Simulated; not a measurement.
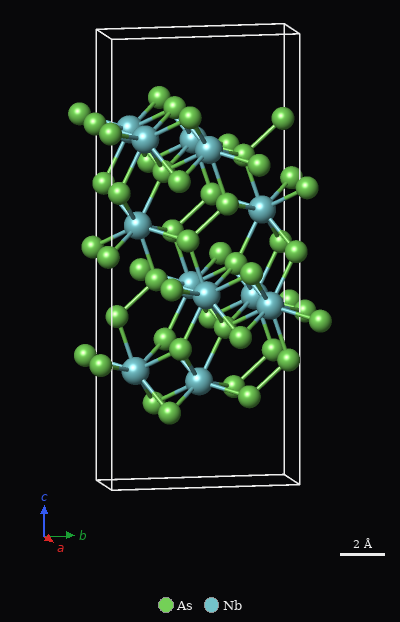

Fig. 1: The structure as given in the input (ball-and-stick view of the cell of the calculation, with the vacuum cut short, seen slightly off an axis; bonded neighbours outside the cell are drawn too). An atom can appear more than once, as a periodic image.

# Run report: NbAs2, geometry relaxation (part 1 of 3)

NbAs2 (slab, 24 atoms in the cell), computed with DFT PBE, scalar-relativistic, plane waves, PAW, no spin polarisation.

The structure derives from an entry of the Crystallography Open Database. It belongs to a series of runs on one base structure; here: (1 0 -1) slab, atoms relaxed.

### What the program printed
```
Engine: dft, x86_64-unknown-linux-gnu
Pseudopotentials: kind: paw
Pseudopotential: As, paw, valence charge 15, recommended cutoff 420 eV (normal), As.paw
Pseudopotential: Nb, paw, valence charge 13, recommended cutoff 420 eV (normal), Nb.paw
Functional definition: PBE
  parameter kappa = 0.804
  parameter beta = 0.06672455060314922
  exchange = pbe_x(kappa = kappa, mu = beta*pi^2/3)
  correlation = pbe_c(beta = beta)
Crystal: 24 atoms, lattice volume = 871.685 Å³
Basis set: ecut = 420 eV, 17083 PW (Γ), exchange–correlation on 48×120×400 points (8 copies of the dense FFT grid, shifted against one another)
Bands: 207, of which v1, the nominal top of the filled ones, is band 172 counted from 1 (171 counted from 0)
Symmetry: 2 space group operations
k-points: 18 of 40 (time reversal used)
Non-local potential: As, projectors of the file, l = 0: 2, l = 1: 2, l = 2: 3, l = 3: 1
Non-local potential: Nb, projectors of the file, l = 0: 3, l = 1: 2, l = 2: 2, l = 3: 1
PAW form: soft (Blöchl's): semilocal exchange-correlation on the pseudo side does not see the compensation charge
PAW one-centre angular grid: As, 590 points (default); XC on 64 Gauss nodes
PAW one-centre angular grid: Nb, 590 points (default); XC on 64 Gauss nodes
Initial density: superposition of atomic densities (neutral atoms: chi_scale 0, normalization atom), corrected by the library's trained network
Initial wavefunctions: pseudopotential atomic-orbital guess
Functional: x = pbe(κ = 0.804, μ = 0.2195149727645171), c = pbe(β = 0.06672455060314922)
SCF iter   1: F=—  HF=-114125.480132 eV  |F-HF|=—  |Δ(HF+E_count)|=         —  Δρ=4.97e-3  dr2=1.21e0  ethr=1.77e-3  p=-0.000 e·Å  D=-5.18e-12 V/Å  ΔV_dip=0.00 eV  dr2_dipole=5.93e-9  V_vac-E_F(+/−)=4.96/4.96 eV  ⟨swp⟩=7.1  Hψ=13987  notcnv=0  defer=31
efield: sawtooth ramp at fractional position 0.9800 (placed from the atoms, in the widest stretch of the axis that holds none; the zero of the levels goes with the place), width 0.0400; the density the first Hamiltonian is built on has a dipole p = -0.000 e·Å; the dipole correction subtracts the counter field D = -5.18e-12 V/Å, which shifts the + side's vacuum level by +0.00 eV against the − side's; the planar-averaged density in the ramp window peaks in size at 3.1e-5 e/Å³
preconditioner: auto → LDOS  [metal: Δε(μ)=0.047 eV  Ē_g=7.163 eV  σ=0.100 eV  W_gap=0.26  n_scr=188 (ndim 8)  ℏωp=13.8 eV  f_vac=0.454  D(μ)=2.77/eV (n_scr^D=12)  β→1.0]
SCF iter   2: F=—  HF=-114125.802365 eV  |F-HF|=—  |Δ(HF+E_count)|=   3.22e-1  Δρ=8.92e-3  dr2=6.28e0  ethr=3.52e-4  p=-0.000 e·Å  D=-4.67e-5 V/Å  ΔV_dip=0.00 eV  dr2_dipole=7.54e-6  V_vac-E_F(+/−)=4.78/4.78 eV  ⟨swp⟩=2.0  Hψ=5263  notcnv=0  defer=461  recentre
SCF iter   3: F=—  HF=-114125.437271 eV  |F-HF|=—  |Δ(HF+E_count)|=   3.65e-1  Δρ=2.38e-3  dr2=2.42e-1  ethr=3.52e-4  p=0.000 e·Å  D=1.14e-5 V/Å  ΔV_dip=-0.00 eV  dr2_dipole=1.58e-9  V_vac-E_F(+/−)=4.90/4.90 eV  ⟨swp⟩=2.4  Hψ=4495  notcnv=0  defer=436
SCF iter   4: F=—  HF=-114125.432994 eV  |F-HF|=—  |Δ(HF+E_count)|=   4.28e-3  Δρ=6.14e-4  dr2=1.48e-2  ethr=7.02e-5  p=-0.000 e·Å  D=-2.18e-5 V/Å  ΔV_dip=0.00 eV  dr2_dipole=1.52e-7  V_vac-E_F(+/−)=4.84/4.84 eV  ⟨swp⟩=2.2  Hψ=4986  notcnv=0  defer=255
SCF iter   5: F=—  HF=-114125.431234 eV  |F-HF|=—  |Δ(HF+E_count)|=   1.76e-3  Δρ=1.97e-4  dr2=1.13e-3  ethr=4.30e-6  p=0.000 e·Å  D=1.58e-6 V/Å  ΔV_dip=-0.00 eV  dr2_dipole=1.68e-9  V_vac-E_F(+/−)=4.85/4.85 eV  ⟨swp⟩=2.2  Hψ=4575  notcnv=0  defer=213
SCF iter   6: F=—  HF=-114125.430898 eV  |F-HF|=—  |Δ(HF+E_count)|=   3.36e-4  Δρ=7.26e-5  dr2=1.13e-4  ethr=3.28e-7  p=0.000 e·Å  D=2.97e-7 V/Å  ΔV_dip=-0.00 eV  dr2_dipole=9.00e-10  V_vac-E_F(+/−)=4.85/4.85 eV  ⟨swp⟩=2.8  Hψ=4477  notcnv=0  defer=218
SCF iter   7: F=—  HF=-114125.430917 eV  |F-HF|=—  |Δ(HF+E_count)|=   1.90e-5  Δρ=3.65e-5  dr2=2.75e-5  ethr=3.30e-8  p=-0.000 e·Å  D=-8.67e-7 V/Å  ΔV_dip=0.00 eV  dr2_dipole=3.52e-10  V_vac-E_F(+/−)=4.85/4.85 eV  ⟨swp⟩=2.9  Hψ=5074  notcnv=0  defer=218
SCF iter   8: F=-114125.430925 eV  HF=-114125.430923 eV  |F-HF|=2.12e-6  |Δ(HF+E_count)|=   5.90e-6  Δρ=1.60e-5  dr2=2.52e-6  ethr=2.91e-9  p=0.000 e·Å  D=8.53e-8 V/Å  ΔV_dip=-0.00 eV  dr2_dipole=9.18e-11  V_vac-E_F(+/−)=4.85/4.85 eV  ⟨swp⟩=20.2  Hψ=37950  notcnv=0
SCF 1 converged in 8 iterations: F = -114125.430925 eV  dr2 = 2.52e-6
  greatest PAW one-centre occupation: 0.999 electrons in one spin orbital (limit 2), on the As atom at site 10 (counted from 0), in its partial waves of l = 2
relax step   1: F+E_penalty+E_count = -114125.43092498 eV  Δ(F+E_penalty+E_count) = +0.000e0 eV  max|allowed force component| = 6.100e-1 eV/Å  Δτ_max = 0.0000 Å  (8 SCF iters, dr2 threshold 1.00e-5 eV, accepted)
Initial density: handed on by an earlier stage of this run
Initial wavefunctions: those handed on with the density
iter 1 solved again at ethr=2.04e-4 eV; its pass at ethr=3.10e-3 eV (dr2=7.03e-1 eV) is discarded
SCF iter   1: F=—  HF=-114125.536828 eV  |F-HF|=—  |Δ(HF+E_count)|=         —  Δρ=7.33e-3  dr2=7.07e-1  ethr=2.04e-4  p=0.000 e·Å  D=8.53e-8 V/Å  ΔV_dip=-0.00 eV  dr2_dipole=2.08e-10  V_vac-E_F(+/−)=5.00/5.00 eV  ⟨swp⟩=1.9  Hψ=12467  notcnv=0  defer=169
efield: sawtooth ramp at fractional position 0.9800 (handed on by an earlier solve), width 0.0400; the density the first Hamiltonian is built on has a dipole p = 0.000 e·Å; the dipole correction subtracts the counter field D = 8.53e-8 V/Å, which shifts the + side's vacuum level by -0.00 eV against the − side's; the planar-averaged density in the ramp window peaks in size at 2.2e-7 e/Å³
preconditioner: auto → LDOS  [metal: Δε(μ)=0.036 eV  Ē_g=7.206 eV  σ=0.100 eV  W_gap=0.20  n_scr=188 (ndim 8)  ℏωp=13.8 eV  f_vac=0.460  D(μ)=2.87/eV (n_scr^D=12)  β→1.0]
SCF iter   2: F=—  HF=-114125.841014 eV  |F-HF|=—  |Δ(HF+E_count)|=   3.04e-1  Δρ=8.74e-3  dr2=3.89e0  ethr=2.04e-4  p=-0.000 e·Å  D=-1.24e-5 V/Å  ΔV_dip=0.00 eV  dr2_dipole=2.96e-7  V_vac-E_F(+/−)=4.53/4.53 eV  ⟨swp⟩=3.0  Hψ=5426  notcnv=0  defer=184  recentre
SCF iter   3: F=—  HF=-114125.488389 eV  |F-HF|=—  |Δ(HF+E_count)|=   3.53e-1  Δρ=3.97e-3  dr2=4.13e-1  ethr=2.04e-4  p=-0.000 e·Å  D=-8.06e-6 V/Å  ΔV_dip=0.00 eV  dr2_dipole=6.95e-9  V_vac-E_F(+/−)=4.96/4.96 eV  ⟨swp⟩=2.6  Hψ=4941  notcnv=0  defer=211
SCF iter   4: F=—  HF=-114125.454774 eV  |F-HF|=—  |Δ(HF+E_count)|=   3.36e-2  Δρ=8.96e-4  dr2=2.40e-2  ethr=1.20e-4  p=0.000 e·Å  D=2.21e-5 V/Å  ΔV_dip=-0.00 eV  dr2_dipole=4.32e-8  V_vac-E_F(+/−)=4.89/4.89 eV  ⟨swp⟩=1.8  Hψ=4562  notcnv=0  defer=394
SCF iter   5: F=—  HF=-114125.452669 eV  |F-HF|=—  |Δ(HF+E_count)|=   2.11e-3  Δρ=3.14e-4  dr2=2.14e-3  ethr=6.99e-6  p=-0.000 e·Å  D=-5.93e-6 V/Å  ΔV_dip=0.00 eV  dr2_dipole=1.12e-8  V_vac-E_F(+/−)=4.86/4.86 eV  ⟨swp⟩=2.8  Hψ=4434  notcnv=0  defer=394
SCF iter   6: F=—  HF=-114125.452266 eV  |F-HF|=—  |Δ(HF+E_count)|=   4.02e-4  Δρ=1.13e-4  dr2=2.50e-4  ethr=6.23e-7  p=-0.000 e·Å  D=-3.87e-7 V/Å  ΔV_dip=0.00 eV  dr2_dipole=6.08e-9  V_vac-E_F(+/−)=4.87/4.87 eV  ⟨swp⟩=2.7  Hψ=4526  notcnv=0  defer=452
SCF iter   7: F=-114125.452282 eV  HF=-114125.452280 eV  |F-HF|=2.61e-6  |Δ(HF+E_count)|=   1.36e-5  Δρ=4.69e-5  dr2=2.12e-5  ethr=6.76e-9  p=0.000 e·Å  D=1.89e-6 V/Å  ΔV_dip=-0.00 eV  dr2_dipole=9.55e-11  V_vac-E_F(+/−)=4.87/4.87 eV  ⟨swp⟩=19.2  Hψ=37476  notcnv=0
SCF 2 converged in 7 iterations: F = -114125.452282 eV  dr2 = 2.12e-5
[... from here on the iterations of each SCF are left out, up to the last one ...]
  Residual-converged pass: ⟨swp⟩=1.0  Hψ=3798  notcnv=0  max |occ|·‖R‖ = 7.0e-9 eV (tolerance 1.0e-8 eV)  dr2=2.12e-5  dr2_onsite=7.04e-7  max |Δocc| = 9.2e-11
relax step   2: F+E_penalty+E_count = -114125.45228250 eV  Δ(F+E_penalty+E_count) = -2.136e-2 eV  max|allowed force component| = 8.245e-1 eV/Å  Δτ_max = 0.1903 Å  (7 SCF iters, dr2 threshold 2.33e-5 eV, accepted)
efield: sawtooth ramp at fractional position 0.9800 (handed on by an earlier solve), width 0.0400; the density the first Hamiltonian is built on has a dipole p = 0.000 e·Å; the dipole correction subtracts the counter field D = 1.89e-6 V/Å, which shifts the + side's vacuum level by -0.00 eV against the − side's; the planar-averaged density in the ramp window peaks in size at 2.5e-7 e/Å³
preconditioner: auto → LDOS  [metal: Δε(μ)=0.023 eV  Ē_g=7.197 eV  σ=0.100 eV  W_gap=0.13  n_scr=188 (ndim 8)  ℏωp=13.8 eV  f_vac=0.458  D(μ)=2.58/eV (n_scr^D=8)  β→1.0]
SCF 3 converged in 7 iterations: F = -114125.622408 eV  dr2 = 8.35e-6
relax step   3: F+E_penalty+E_count = -114125.62240819 eV  Δ(F+E_penalty+E_count) = -1.701e-1 eV  max|allowed force component| = 1.251e-1 eV/Å  Δτ_max = 0.0794 Å  (7 SCF iters, dr2 threshold 4.25e-5 eV, accepted)
efield: sawtooth ramp at fractional position 0.9800 (handed on by an earlier solve), width 0.0400; the density the first Hamiltonian is built on has a dipole p = 0.000 e·Å; the dipole correction subtracts the counter field D = 1.78e-7 V/Å, which shifts the + side's vacuum level by -0.00 eV against the − side's; the planar-averaged density in the ramp window peaks in size at 5.7e-8 e/Å³
preconditioner: auto → LDOS  [metal: Δε(μ)=0.035 eV  Ē_g=7.188 eV  σ=0.100 eV  W_gap=0.20  n_scr=188 (ndim 8)  ℏωp=13.8 eV  f_vac=0.458  D(μ)=2.32/eV (n_scr^D=6)  β→1.0]
SCF 4 converged in 8 iterations: F = -114125.627099 eV  dr2 = 1.87e-7
relax step   4: F+E_penalty+E_count = -114125.62709869 eV  Δ(F+E_penalty+E_count) = -4.690e-3 eV  max|allowed force component| = 1.131e-1 eV/Å  Δτ_max = 0.0312 Å  (8 SCF iters, dr2 threshold 9.79e-7 eV, accepted)
efield: sawtooth ramp at fractional position 0.9800 (handed on by an earlier solve), width 0.0400; the density the first Hamiltonian is built on has a dipole p = 0.000 e·Å; the dipole correction subtracts the counter field D = 2.10e-8 V/Å, which shifts the + side's vacuum level by -0.00 eV against the − side's; the planar-averaged density in the ramp window peaks in size at 5.4e-8 e/Å³
preconditioner: auto → LDOS  [metal: Δε(μ)=0.038 eV  Ē_g=7.189 eV  σ=0.100 eV  W_gap=0.21  n_scr=188 (ndim 8)  ℏωp=13.8 eV  f_vac=0.458  D(μ)=2.41/eV (n_scr^D=6)  β→1.0]
SCF 5 converged in 9 iterations: F = -114125.628981 eV  dr2 = 1.61e-9
relax step   5: F+E_penalty+E_count = -114125.62898093 eV  Δ(F+E_penalty+E_count) = -1.882e-3 eV  max|allowed force component| = 1.468e-2 eV/Å  Δτ_max = 0.0134 Å  (9 SCF iters, dr2 threshold 8.00e-7 eV, accepted)
iter 1 solved again at ethr=1.00e-12 eV; its pass at ethr=3.10e-3 eV (dr2=1.93e-9 eV) is discarded
SCF iter   1: F=—  HF=-114125.628877 eV  |F-HF|=—  |Δ(HF+E_count)|=         —  Δρ=5.74e-7  dr2=2.08e-9  ethr=1.00e-12  p=0.000 e·Å  D=3.07e-8 V/Å  ΔV_dip=-0.00 eV  dr2_dipole=2.47e-12  V_vac-E_F(+/−)=4.87/4.87 eV  ⟨swp⟩=2.0  Hψ=11844  notcnv=0
efield: sawtooth ramp at fractional position 0.9800 (handed on by an earlier solve), width 0.0400; the density the first Hamiltonian is built on has a dipole p = 0.000 e·Å; the dipole correction subtracts the counter field D = 3.07e-8 V/Å, which shifts the + side's vacuum level by -0.00 eV against the − side's; the planar-averaged density in the ramp window peaks in size at 5.3e-8 e/Å³
preconditioner: auto → LDOS  [metal: Δε(μ)=0.036 eV  Ē_g=7.188 eV  σ=0.100 eV  W_gap=0.20  n_scr=188 (ndim 8)  ℏωp=13.8 eV  f_vac=0.458  D(μ)=2.40/eV (n_scr^D=6)  β→1.0]
SCF iter   2: F=—  HF=-114125.628981 eV  |F-HF|=—  |Δ(HF+E_count)|=   1.03e-4  Δρ=5.64e-7  dr2=9.81e-9  ethr=1.00e-12  p=0.000 e·Å  D=2.81e-7 V/Å  ΔV_dip=-0.00 eV  dr2_dipole=1.98e-11  V_vac-E_F(+/−)=4.87/4.87 eV  ⟨swp⟩=9.5  Hψ=23283  notcnv=0
SCF iter   3: F=-114125.628981 eV  HF=-114125.628981 eV  |F-HF|=1.73e-9  |Δ(HF+E_count)|=  8.88e-10  Δρ=2.63e-7  dr2=1.89e-9  ethr=1.00e-12  p=-0.000 e·Å  D=-6.69e-8 V/Å  ΔV_dip=0.00 eV  dr2_dipole=1.05e-11  V_vac-E_F(+/−)=4.87/4.87 eV  ⟨swp⟩=6.2  Hψ=20110  notcnv=0
SCF 6 converged in 3 iterations: F = -114125.628981 eV  dr2 = 1.89e-9
relax step   6: F+E_penalty+E_count = -114125.62898093 eV  Δ(F+E_penalty+E_count) = +9.750e-10 eV  max|allowed force component| = 1.468e-2 eV/Å  Δτ_max = 0.0000 Å  (3 SCF iters, accepted)
```

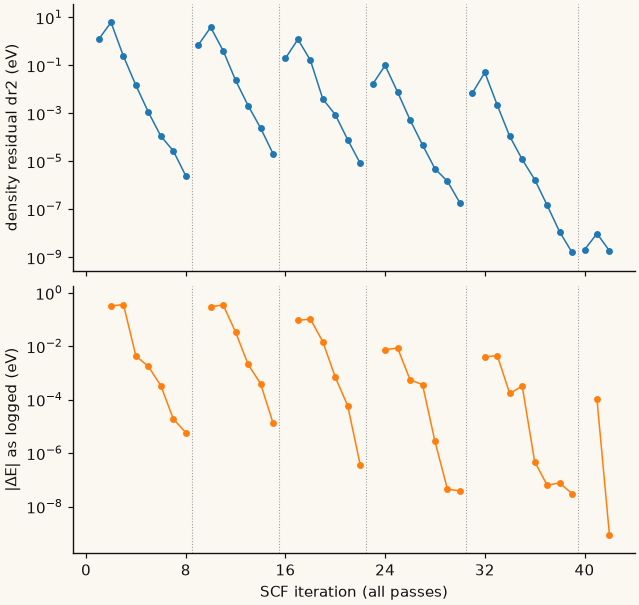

Fig. 2: Convergence of the self-consistent field: density residual dr2 and size of the energy change against the SCF iteration. The dotted lines part the SCF passes of the relaxation: geometry steps, rejected trials and re-solves on a re-selected basis. The 6 passes take 3 to 9 iterations each, 42 in all.

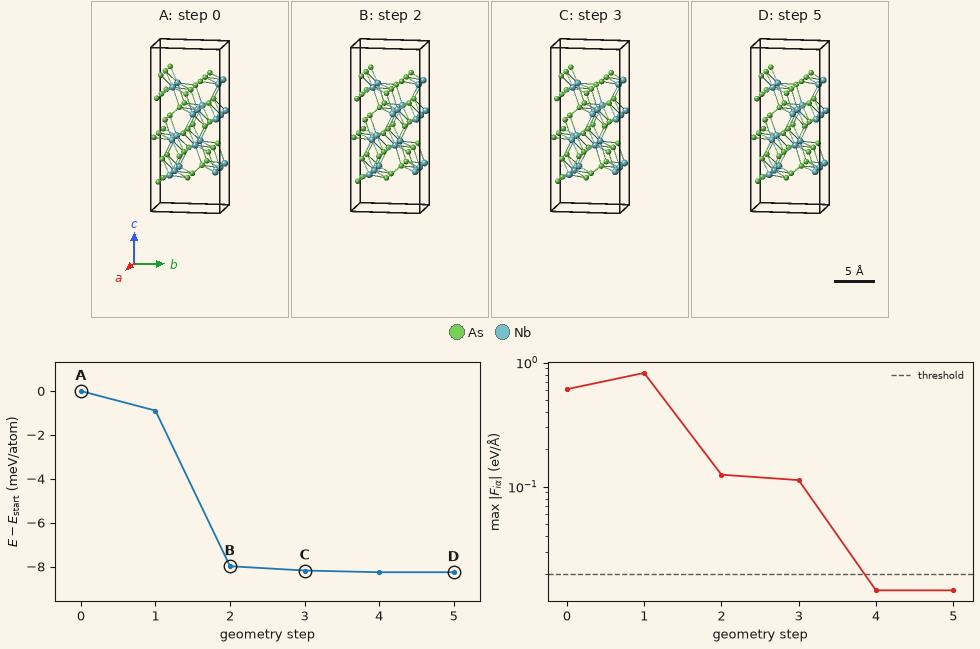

Fig. 3: Frames of the relaxation (ball-and-stick view of the 2 × 1 repeat of the cell, with the vacuum cut short (origin shifted), seen slightly off an axis) above the curves, on which the letters mark them (the first geometry is step 0 here and step 1 in the log).

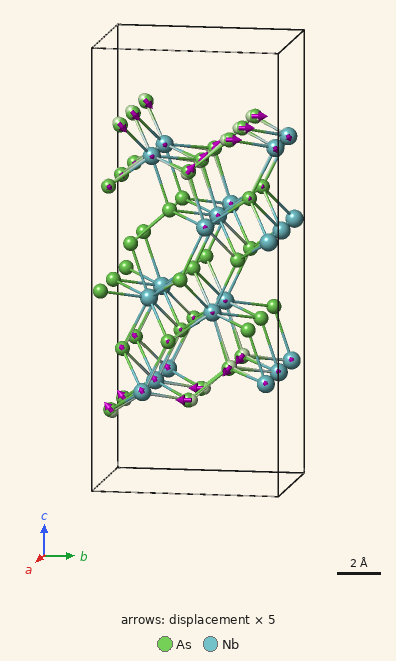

Fig. 4: Start (faint) and end (solid) with the displacements as pink arrows, magnified 5 times (ball-and-stick view of the 2 × 1 repeat of the cell, with the vacuum cut short (origin shifted), seen slightly off an axis). After 5 geometry steps the energy has fallen by 8.3 meV per atom. The largest force component goes from 0.61 to 0.015 eV/Å. The largest moves, 0.15 Å, are those of As2 and As23. By element the largest moves are As 0.15 Å, Nb 0.07 Å. The cell doesn't change. Distances before and after: As2–Nb3 2.680 → 2.605 Å, As1–Nb4 2.748 → 2.690 Å, As18–Nb22 2.755 → 2.710 Å, As5–Nb9 2.692 → 2.731 Å. Among the angles that change: As2–As5–Nb4 114.8° → 119.8°, Nb4–As5–Nb9 115.5° → 111.1°, Nb22–As23–Nb22 79.0° → 81.8°. (Atoms are counted from 1 in the order of the input.)

```
WARN: The output density's exchange-correlation potential varies sharply where the density is thin. Do not read a vacuum level from v_tot or v_xc, or from such a field of the output density. On a cell that repeats whose density bears no net charge and no dipole along the vacuum's axis use v_es (v_loc + v_h of the components); under efield.dipole_correction with no amplitude use v_es + v_field, which holds any external_charges[].barrier, or the levels of the report's work_function block, which leave it out; under a non-zero efield.amplitude the vacuum is tilted and has no level; on a cell that repeats and bears such a dipole with no correction it is tilted too, and efield.dipole_correction with no amplitude gives each side of its ramp a level where efield: is served; in a cell that repeats whose density bears a net charge (total_charge, or a fill off its count) it is curved and has none; of a slab under crystal.periodic whose density bears no net charge use v_es, which has a level on each side, short of where the two are joined; of another it falls or rises all the way out and has none; of a slab beside external_charges read slab_vacuum_level instead, which it has where they leave it neutral. The grid or the basis barely resolves most such structure, and the values can differ between equally converged runs; as a rule a tighter scf.convergence.dr2_threshold does not remove it. Where the density itself ripples (under the LDA too) a higher basis.ecutwfc lessens it. The files hold the spikes' plane waves up to the density's cutoff. Files: v_tot_of_output_density and the like, and their columns of v_z.tsv (output.write_potential); v_xc_of_output_density and the like, and their columns of v_comp_z.tsv (output.write_potential_components). Measured: with its Gaussian average of σ = 0.25 Å subtracted twice, the exchange-correlation potential is over 0.1 eV at 105 of the grid points where the equally averaged density (valence and model cores) is under 1e-3 e/Å³, and 0.182 eV at the most among them, at an averaged density of 9.8e-4 e/Å³. The input density's (outcome.potential() and, of a run that writes arrays, v_tot and v_xc) is over 0.1 eV, so measured, at 105 points of its own thin density, 0.182 eV at the most. See output.write_potential in the manual, Limitations
SCF converged after 3 iterations
Free energy (F): -114125.628981 eV
Harris-Foulkes:  -114125.628981 eV  (|F-HF|=1.73e-9)
Internal energy: -114125.616992 eV  (E = F + TS)
E sigma→0 (E₀):  -114125.622987 eV
Entropy (-TS):   -0.011989 eV (-0.500 meV/atom)
```

Time and hardware: the PBE relaxation behind this (24 atoms in its input) took 13 min on 2 threads of Intel Xeon 6975P-C (Granite Rapids), with a peak memory of 3.4 GiB. Command: `dft run input.yaml --threads 2 --pin off --max-ram 5120MiB --backend cpu --events-out ev --progress --plain --runs-dir out`. The host was shared with other jobs. The program was a development build.
